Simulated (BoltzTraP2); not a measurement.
# CuI: S against the chemical potential

Marshite (CuI) in the cubic space group F4̄3m, with a = 6.063 Å. Bands from the unnamed code with LDA, interpolated and summed by BoltzTraP2 with a constant relaxation time.

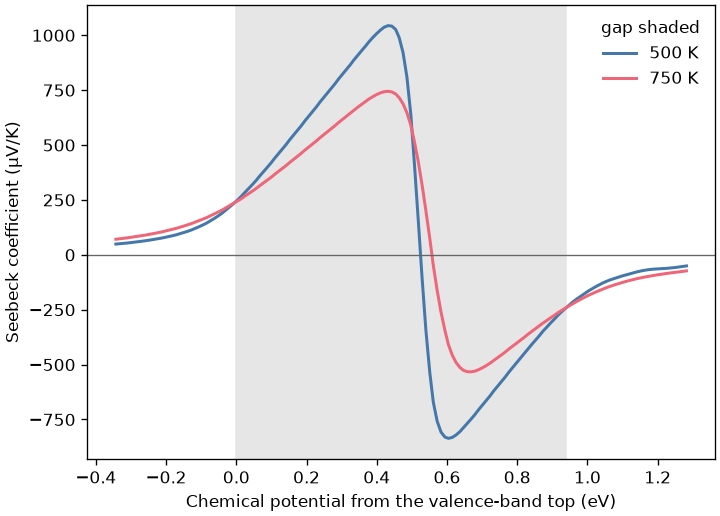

At 500 K S reaches 1044 µV/K on the hole side of the gap and −836 µV/K on the electron side. It passes through zero at 0.52 eV, where the parts of holes and electrons cancel, close to the middle of the gap. The rule of Goldsmid and Sharp, E_g ≈ 2e|S|T at the largest |S|, gives 1.04 eV; the gap of these bands is 0.94 eV. LDA tends to make gaps too small, and the peaks with them. The bands have no spin–orbit coupling, which in a crystal with I shifts and splits the band edges somewhat.

Values given without a source come from calculations.

Measured cost of this study's runs, whether or not they are used above (LDA, CuI, 2 atoms), all on 4 threads of Arm Neoverse V2, shared host:

| program | run | k-mesh | cutoff | dense mesh | wall time |
| --- | --- | --- | --- | --- | --- |
| unnamed code | SCF | 8×8×8 | 420 eV | – | 1.2 s |
| unnamed code | SCF, dense-mesh levels and bands, from a saved state | 8×8×8 | 420 eV | 18×18×18 | 6.9 s |
| BoltzTraP2 | BoltzTraP2 interpolation and integration | – | – | 18×18×18 | 4.5 s |
